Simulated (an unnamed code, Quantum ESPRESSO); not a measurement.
# Quantum ESPRESSO and the unnamed code on the carriers of KF (Carobbiite), part 3 of 4

Wanted: the same band-edge quantities of KF (Carobbiite) from two programs at one cell.

Quantum ESPRESSO 7.5 and the unnamed code; DFT PBE, scalar-relativistic, plane waves, PseudoDojo stringent norm-conserving pseudopotentials (the session's first sound run).

So far. Step 4 (Effective masses, Quantum ESPRESSO): The refined gap is 5.994 eV, within a few meV of the value on the ground-state mesh. The valence top is threefold here, which spin–orbit coupling would split. Step 6 (Deformation potentials, Quantum ESPRESSO): One per cent more volume, by uniform scaling, moves the gap of 5.99 eV by -50 meV.

## (7) Zone-centre phonons and dielectric response, Quantum ESPRESSO

The response to fields and displacements at Γ gives ε∞, the Born charges and the optical modes.

This step: DFT PBE, scalar-relativistic, plane waves, PseudoDojo stringent norm-conserving pseudopotentials (Quantum ESPRESSO 7.5).

File ph.in:

```
phonons
&inputph
   prefix = 'x'
   outdir = './tmp'
   fildyn = 'g.dyn'
   tr2_ph = 1.0d-16
   epsil = .true.
/
0.000000000 0.000000000 0.000000000
```

File scf.in:

```
&control
   calculation = 'scf'
   prefix = 'x'
   outdir = './tmp'
   pseudo_dir = './pseudo'
   tprnfor = .true.
   tstress = .true.
/
&system
   ibrav = 0
   nat = 2
   ntyp = 2
   ecutwfc = 84.0
   occupations = 'fixed'
   nbnd = 10
/
&electrons
   conv_thr = 1.0d-12
   mixing_beta = 0.7
   electron_maxstep = 100
/
ATOMIC_SPECIES
 K      39.0983  K.upf
 F      18.9984  F.upf
CELL_PARAMETERS angstrom
     0.000000000    2.707274737    2.707274737
     2.707274737    0.000000000    2.707274737
     2.707274737    2.707274737    0.000000000
ATOMIC_POSITIONS crystal
 K      0.000000000   0.000000000   0.000000000
 F      0.500000000   0.500000000   0.500000000
K_POINTS automatic
 6 6 6 0 0 0
```

On the command line:

```bash
> OMP_NUM_THREADS=1 mpirun -n 4 ph.x -nk 4 -in ph.in > ph.out
```

Numbers of over 12 decimals in the logs are rounded to 6 here.

Log:

```text
[banner, memory and clock lines left out]
Program PHONON v.7.5

     ./tmp/x.save/

     IMPORTANT: XC functional enforced from input :
     Exchange-correlation= PBE
                           (   1   4   3   4   0   0   0)
     Any further DFT definition will be discarded
     Please, verify this is what you really want

     G-vector sticks info

     Reading collected, re-writing distributed wavefunctions in ./tmp/

     Number and degeneracy of irreps per q-point
       N         xq(1)         xq(2)         xq(3)   N irreps
       1   0.000000000   0.000000000   0.000000000       2
        3   3

     Calculation of q =    0.0000000   0.0000000   0.0000000

     phonons

     bravais-lattice index     =            0
     lattice parameter (alat)  =       7.2351  a.u.
     unit-cell volume          =     267.8080 (a.u.)^3
     number of atoms/cell      =            2
     number of atomic types    =            2
     kinetic-energy cut-off    =      84.0000  Ry
     charge density cut-off    =     336.0000  Ry
     convergence threshold     =      1.0E-16
     beta                      =       0.7000
     number of iterations used =            4
     Exchange-correlation= PBE
                           (   1   4   3   4   0   0   0)

     celldm(1)=    7.23513  celldm(2)=    0.00000  celldm(3)=    0.00000
     celldm(4)=    0.00000  celldm(5)=    0.00000  celldm(6)=    0.00000

     crystal axes: (cart. coord. in units of alat)
               a(1) = (  0.0000  0.7071  0.7071 )
               a(2) = (  0.7071  0.0000  0.7071 )
               a(3) = (  0.7071  0.7071  0.0000 )

     reciprocal axes: (cart. coord. in units 2 pi/alat)
               b(1) = ( -0.7071  0.7071  0.7071 )
               b(2) = (  0.7071 -0.7071  0.7071 )
               b(3) = (  0.7071  0.7071 -0.7071 )

     Atoms inside the unit cell:

     Cartesian axes

     site n.  atom      mass           positions (alat units)
        1  K      39.0983   tau(    1) = (    0.00000    0.00000    0.00000  )
        2  F      18.9984   tau(    2) = (    0.70711    0.70711    0.70711  )

     Computing dynamical matrix for
                    q = (   0.0000000   0.0000000   0.0000000 )

     49 Sym.Ops. (with q -> -q+G )

     G cutoff =  445.5248  (  27941 G-vectors)     FFT grid: ( 45, 45, 45)
     number of k points=    16
                       cart. coord. in units 2pi/alat
        k(    1) = (   0.0000000   0.0000000   0.0000000), wk =   0.0092593
        k(    2) = (   0.1178511   0.1178511  -0.1178511), wk =   0.0740741
        k(    3) = (   0.2357023   0.2357023  -0.2357023), wk =   0.0740741
        k(    4) = (  -0.3535534  -0.3535534   0.3535534), wk =   0.0370370
        k(    5) = (   0.2357023   0.0000000  -0.0000000), wk =   0.0555556
        k(    6) = (   0.3535534   0.1178511  -0.1178511), wk =   0.2222222
        k(    7) = (  -0.2357023  -0.4714045   0.4714045), wk =   0.2222222
        k(    8) = (  -0.1178511  -0.3535534   0.3535534), wk =   0.2222222
        k(    9) = (   0.0000000  -0.2357023   0.2357023), wk =   0.1111111
        k(   10) = (   0.4714045   0.0000000  -0.0000000), wk =   0.0555556
        k(   11) = (  -0.1178511  -0.5892557   0.5892557), wk =   0.2222222
        k(   12) = (  -0.0000000  -0.4714045   0.4714045), wk =   0.1111111
        k(   13) = (  -0.7071068   0.0000000   0.0000000), wk =   0.0277778
        k(   14) = (  -0.2357023  -0.4714045   0.7071068), wk =   0.2222222
        k(   15) = (  -0.1178511  -0.3535534   0.5892557), wk =   0.2222222
        k(   16) = (  -0.7071068   0.2357023   0.0000000), wk =   0.1111111

     PseudoPot. # 1 for K  read from file:
     ./pseudo/K.upf
     Pseudo is Norm-conserving + core correction, Zval =  9.0
     Using radial grid of 2222 points,  6 beta functions with:
                l(1) =   0
                l(2) =   0
                l(3) =   1
                l(4) =   1
                l(5) =   2
                l(6) =   2

     PseudoPot. # 2 for F  read from file:
     ./pseudo/F.upf
     Pseudo is Norm-conserving + core correction, Zval =  7.0
     Using radial grid of  832 points,  5 beta functions with:
                l(1) =   0
                l(2) =   0
                l(3) =   1
                l(4) =   1
                l(5) =   2

     Mode symmetry, O_h (m-3m)  point group:

     Electric field:
     Dielectric constant
     Born effective charges as d Force / d E

     Atomic displacements:
     There are    2 irreducible representations

     Representation     1      3 modes -  To be done

     Representation     2      3 modes -  To be done

     Alpha used in Ewald sum =   2.8000

     Electric Fields Calculation

      thresh= 1.000E-02 alpha_mix =  0.700 |ddv_scf|^2 =  3.559E-08

      thresh= 1.886E-05 alpha_mix =  0.700 |ddv_scf|^2 =  5.536E-09

      thresh= 7.441E-06 alpha_mix =  0.700 |ddv_scf|^2 =  3.950E-10

      thresh= 1.987E-06 alpha_mix =  0.700 |ddv_scf|^2 =  3.284E-12

      thresh= 1.812E-07 alpha_mix =  0.700 |ddv_scf|^2 =  5.258E-14

      thresh= 2.293E-08 alpha_mix =  0.700 |ddv_scf|^2 =  7.791E-16

      thresh= 2.791E-09 alpha_mix =  0.700 |ddv_scf|^2 =  6.197E-17

     End of electric fields calculation

          Dielectric constant in cartesian axis

          (       1.955074735       0.000000000      -0.000000000 )
          (       0.000000000       1.955074735      -0.000000000 )
          (      -0.000000000      -0.000000000       1.955074735 )

          Effective charges (d Force / dE) in cartesian axis without acoustic sum rule applied (asr)

           atom    1  K     Mean Z*:        1.13345
      Ex  (        1.13345       -0.00000       -0.00000 )
      Ey  (       -0.00000        1.13345        0.00000 )
      Ez  (       -0.00000        0.00000        1.13345 )
           atom    2  F     Mean Z*:       -1.13340
      Ex  (       -1.13340       -0.00000       -0.00000 )
      Ey  (       -0.00000       -1.13340       -0.00000 )
      Ez  (       -0.00000       -0.00000       -1.13340 )

          Effective charges Sum: Mean:        0.00005
              0.00005       -0.00000       -0.00000
             -0.00000        0.00005       -0.00000
             -0.00000       -0.00000        0.00005

          Effective charges (d Force / dE) in cartesian axis with asr applied:
           atom    1  K     Mean Z*:        1.13342
      E*x (        1.13342        0.00000        0.00000 )
      E*y (       -0.00000        1.13342        0.00000 )
      E*z (        0.00000        0.00000        1.13342 )
           atom    2  F     Mean Z*:       -1.13342
      E*x (       -1.13342       -0.00000       -0.00000 )
      E*y (        0.00000       -1.13342       -0.00000 )
      E*z (       -0.00000       -0.00000       -1.13342 )

     Representation #   1 modes #   1   2   3

     Self-consistent Calculation

      thresh= 1.000E-02 alpha_mix =  0.700 |ddv_scf|^2 =  6.242E-07

      thresh= 7.901E-05 alpha_mix =  0.700 |ddv_scf|^2 =  5.017E-09

      thresh= 7.083E-06 alpha_mix =  0.700 |ddv_scf|^2 =  4.441E-10

      thresh= 2.107E-06 alpha_mix =  0.700 |ddv_scf|^2 =  6.727E-12

      thresh= 2.594E-07 alpha_mix =  0.700 |ddv_scf|^2 =  1.781E-13

      thresh= 4.220E-08 alpha_mix =  0.700 |ddv_scf|^2 =  1.095E-15

      thresh= 3.310E-09 alpha_mix =  0.700 |ddv_scf|^2 =  1.171E-16

      thresh= 1.082E-09 alpha_mix =  0.700 |ddv_scf|^2 =  8.063E-19

     End of self-consistent calculation

     Convergence has been achieved

     Representation #   2 modes #   4   5   6

     Self-consistent Calculation

      thresh= 1.000E-02 alpha_mix =  0.700 |ddv_scf|^2 =  5.378E-07

      thresh= 7.334E-05 alpha_mix =  0.700 |ddv_scf|^2 =  6.360E-08

      thresh= 2.522E-05 alpha_mix =  0.700 |ddv_scf|^2 =  7.760E-10

      thresh= 2.786E-06 alpha_mix =  0.700 |ddv_scf|^2 =  1.802E-12

      thresh= 1.342E-07 alpha_mix =  0.700 |ddv_scf|^2 =  2.114E-14

      thresh= 1.454E-08 alpha_mix =  0.700 |ddv_scf|^2 =  3.281E-16

      thresh= 1.811E-09 alpha_mix =  0.700 |ddv_scf|^2 =  4.107E-18

     End of self-consistent calculation

     Convergence has been achieved

     Number of q in the star =    1
     List of q in the star:
          1   0.000000000   0.000000000   0.000000000

          Dielectric constant in cartesian axis

          (       1.955074735       0.000000000      -0.000000000 )
          (       0.000000000       1.955074735      -0.000000000 )
          (      -0.000000000      -0.000000000       1.955074735 )

          Effective charges (d Force / dE) in cartesian axis without acoustic sum rule applied (asr)

           atom    1  K     Mean Z*:        1.13345
      Ex  (        1.13345       -0.00000       -0.00000 )
      Ey  (       -0.00000        1.13345        0.00000 )
      Ez  (       -0.00000        0.00000        1.13345 )
           atom    2  F     Mean Z*:       -1.13340
      Ex  (       -1.13340       -0.00000       -0.00000 )
      Ey  (       -0.00000       -1.13340       -0.00000 )
      Ez  (       -0.00000       -0.00000       -1.13340 )

          Effective charges Sum: Mean:        0.00005
              0.00005       -0.00000       -0.00000
             -0.00000        0.00005       -0.00000
             -0.00000       -0.00000        0.00005

          Effective charges (d Force / dE) in cartesian axis with asr applied:
           atom    1  K     Mean Z*:        1.13342
      E*x (        1.13342        0.00000        0.00000 )
      E*y (       -0.00000        1.13342        0.00000 )
      E*z (        0.00000        0.00000        1.13342 )
           atom    2  F     Mean Z*:       -1.13342
      E*x (       -1.13342       -0.00000       -0.00000 )
      E*y (        0.00000       -1.13342       -0.00000 )
      E*z (       -0.00000       -0.00000       -1.13342 )

     Diagonalizing the dynamical matrix

     q = (    0.000000000   0.000000000   0.000000000 )

 **************************************************************************
     freq (    1) =      -0.116863 [THz] =      -3.898114 [cm-1]
     freq (    2) =      -0.116863 [THz] =      -3.898114 [cm-1]
     freq (    3) =      -0.116863 [THz] =      -3.898114 [cm-1]
     freq (    4) =       4.952224 [THz] =     165.188401 [cm-1]
     freq (    5) =       4.952224 [THz] =     165.188401 [cm-1]
     freq (    6) =       4.952224 [THz] =     165.188401 [cm-1]
 **************************************************************************

     Mode symmetry, O_h (m-3m)  point group:

     freq (   1-   3) =         -3.9  [cm-1]   --> T_1u G_15  G_4- I
     freq (   4-   6) =        165.2  [cm-1]   --> T_1u G_15  G_4- I
```

Numbers from this step:

```
Γ frequencies : -3.9, -3.9, -3.9, 165.2, 165.2, 165.2 cm⁻¹ (negative: imaginary), no sum rule, no LO-TO term
Γ symmetry    : T_1u G_15 G_4- I, T_1u G_15 G_4- I, T_1u G_15 G_4- I, T_1u G_15 G_4- I, T_1u G_15 G_4- I, T_1u G_15 G_4- I
```

ε∞:

```
1.96 0.00 0.00
0.00 1.96 0.00
0.00 0.00 1.96
```

Born charge (rows field, columns displacement), before the sum rule (e), principal values of the symmetric part by kind of site:

| atom | atoms with these values | low | middle | high | mean |
| --- | --- | --- | --- | --- | --- |
| K1 | 1 | 1.13 | 1.13 | 1.13 | 1.13 |
| F2 | 1 | -1.13 | -1.13 | -1.13 | -1.13 |

In full for K1:

```
1.13 0.00 0.00
0.00 1.13 0.00
0.00 0.00 1.13
```

Normalised displacements of the dynamical-matrix file; no sum rule. The modes at Γ (shares of kinetic energy by element, %):

```
mode  frequency (cm⁻¹)          symmetry  K %  F %
   1              -3.9  T_1u G_15 G_4- I   67   33
   2              -3.9  T_1u G_15 G_4- I   67   33
   3              -3.9  T_1u G_15 G_4- I   67   33
   4             165.2  T_1u G_15 G_4- I   33   67
   5             165.2  T_1u G_15 G_4- I   33   67
   6             165.2  T_1u G_15 G_4- I   33   67
```

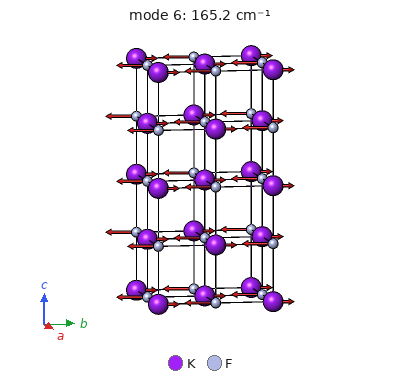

Displacement patterns of mode 6 at Γ; arrows are exaggerated. 1×1×2 conventional cells are drawn. Some periodic images of atoms are drawn too.

## (8) Modes, infrared intensities and the static constant, Quantum ESPRESSO

The dynamical matrix is diagonalised with the sum rule, and the modes' dipoles give the ionic part of the static constant.

File dynmat.in:

```
&input
   fildyn = 'g.dyn'
   asr = 'simple'
   fileig = 'dynmat.eig'
   lperm = .true.
/
```

On the command line:

```bash
> dynmat.x -in dynmat.in > dynmat.out
```

Log:

```text
[banner, memory and clock lines left out]
Program DYNMAT v.7.5

     Reading Dynamical Matrix from file g.dyn
     ...Force constants read
     ...epsilon and Z* read
     A direction for q was not specified:TO-LO splitting will be absent

     Polarizability (A^3 units)
     multiply by 0.758519 for Clausius-Mossotti correction
         3.016161    0.000000   -0.000000
         0.000000    3.016161   -0.000000
        -0.000000   -0.000000    3.016161

     IR activities are in (D/A)^2/amu units

# mode   [cm-1]    [THz]      IR
    1      0.00    0.0000    0.0000
    2      0.00    0.0000    0.0000
    3      0.00    0.0000    0.0000
    4    165.26    4.9543    2.3181
    5    165.26    4.9543    2.3181
    6    165.26    4.9543    2.3181

Electronic dielectric permittivity tensor (relative, adimensional)
         1.955075    0.000000   -0.000000
         0.000000    1.955075   -0.000000
        -0.000000   -0.000000    1.955075

 ... with zone-center polar mode contributions
         6.516775   -0.000000    0.000000
        -0.000000    6.516775    0.000000
         0.000000    0.000000    6.516775
```

This step gave:

- frequencies: 0, 0, 0, 165.3, 165.3, 165.3 cm⁻¹

Unit eigenvectors of the mass-weighted matrix after the sum rule; no LO-TO term. Modes at Γ, with each element's share of the kinetic energy:

```csv
mode,frequency (cm⁻¹),symmetry,K %,F %
1,0.0,T_1u G_15 G_4- I,67,33
2,0.0,T_1u G_15 G_4- I,67,33
3,0.0,T_1u G_15 G_4- I,67,33
4,165.3,T_1u G_15 G_4- I,33,67
5,165.3,T_1u G_15 G_4- I,33,67
6,165.3,T_1u G_15 G_4- I,33,67
```

Each mode apart, no LO-TO term. Lines of the infrared spectrum (strongest = 100):

```
position (cm⁻¹)  lines merged             label  IR intensity, relative
            165             3  T_1u G_15 G_4- I                     100
```

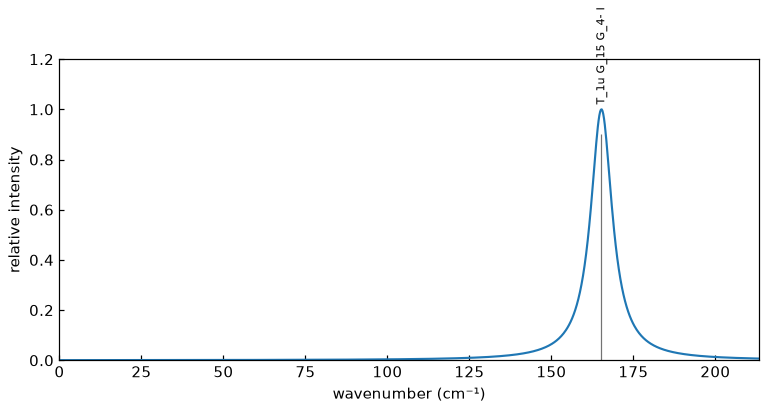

The infrared spectrum, broadened with Lorentzians of width 8 cm⁻¹; bars mark the lines.

ε₀ (ions relaxed, fixed cell):

```
6.52 0.00 0.00
0.00 6.52 0.00
0.00 0.00 6.52
```

## (9) Bands over the whole zone, the unnamed code

This step: DFT PBE, scalar-relativistic, plane waves, PAW (unnamed code).

File input.yaml:

```yaml
crystal:
  lattice:
    - [0.0, 2.707274737, 2.707274737]
    - [2.707274737, 0.0, 2.707274737]
    - [2.707274737, 2.707274737, 0.0]
  atoms:
    - { symbol: K, position: [0.0, 0.0, 0.0] }
    - { symbol: F, position: [0.5, 0.5, 0.5] }
kpoints:
  mp_grid: { grid: [6, 6, 6] }
  band_path:
    path:
      - [[0.0, 0.0, 0.0], [0.5, 0.0, 0.5], [0.625, 0.25, 0.625]]
      - [[0.375, 0.375, 0.75], [0.0, 0.0, 0.0], [0.5, 0.5, 0.5], [0.5, 0.25, 0.75], [0.5, 0.0, 0.5]]
    npoints: 8
hamiltonian:
  xc: pbe
scf:
  occupations: { method: gaussian, width: 0.01 }
  n_extra_bands: 8
output:
  eigenvalues: true
  boltztrap: { nscf_kmesh: [22, 22, 22] }
checkpoint:
  read: start.run
  write: ck
  compress: false
  write_wavefunctions: false
  write_every: 100000
```

On the command line:

```bash
> dft run input.yaml --threads 4 --pin off --max-ram 9216MiB --backend cpu --events-out ev --progress --plain --runs-dir out
```

Log:

```text
Warning: checkpoint.read: basis.xc_grid differs: saved 2, current 1 (points along each axis for each point of the dense box; where the key is left out runs that use forces, runs that use the stress, dielectric runs by a finite field, finite-displacement phonons, runs of phonons.displacement_patterns under a GGA or a meta-GGA, phonons by method: dfpt, dielectric runs by the response, runs on support functions, runs on [...]
[...]
--- Band table (eV; the first three rows and the last of 16) ---
  k-point 0: bands = [... 4 lower, -8.3188, 1.1951, 1.1951, 1.1951, 7.1731, 11.7573, 11.7573, 11.7573, ... 4 higher]
  k-point 1: bands = [... 4 lower, -8.3275, 0.9755, 1.1132, 1.1132, 7.8908, 11.3800, 12.0960, 12.0960, ... 4 higher]
  k-point 2: bands = [... 4 lower, -8.3446, 0.6083, 0.9554, 0.9554, 9.4283, 11.1139, 12.7616, 12.7616, ... 4 higher]
  k-point 15: bands = [... 4 lower, -8.4269, 0.8961, 0.9890, 1.0686, 10.0626, 11.6135, 11.9091, 14.3760, ... 4 higher]
[key lines of the parts left out:]
SCF converged after 3 iterations
Free energy (F): -2348.803062 eV
Fermi energy:    4.184102 eV
```

The job ended after 1.9 s (4 threads; peak memory 0.33 GiB; 6.8 s of CPU time).

Numbers from this step:

* free energy: -2348.8031 eV
* energy per atom: -1174.4015 eV
* gap on the ground-state mesh: 5.978 eV
* direct gap on the ground-state mesh: 5.978 eV

The electronic bands at the labelled points (eV, zero at the Fermi level of the run; v1 is the highest filled band, c1 the lowest empty one):

```csv
point,v3,v2,v1,c1,c2
Γ,-2.99,-2.99,-2.99,2.99,7.57
X,-3.22,-3.05,-3.05,5.19,7.10
U,-3.31,-3.19,-3.17,5.88,7.53
jump to K,-3.31,-3.19,-3.17,5.88,7.53
Γ,-2.99,-2.99,-2.99,2.99,7.57
L,-3.74,-3.31,-3.31,5.92,7.33
W,-3.37,-3.16,-3.16,6.61,6.61
X,-3.22,-3.05,-3.05,5.19,7.10
```

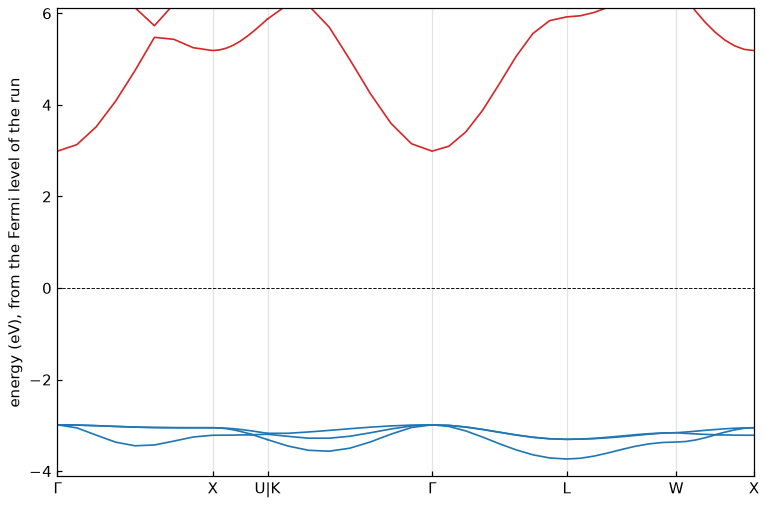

Electronic bands along the path; lines of filled and empty bands in two colours.

On this path the gap is direct, 5.98 eV, with the valence top at Γ and the conduction bottom at Γ.

[end of part 3 of 4]

[Launcher and loader lines and one remark on files are left out of these logs.]

[Logs are printed without paths, hosts, clocks, repeated set-up lines and the standing remarks that a program may print on its own settings, such as how far it seeks lower states.]

[Hosts, paths, dates, database ids (printed as entryN), source tags and the programs' standing remarks are cut or masked in the printed files.]
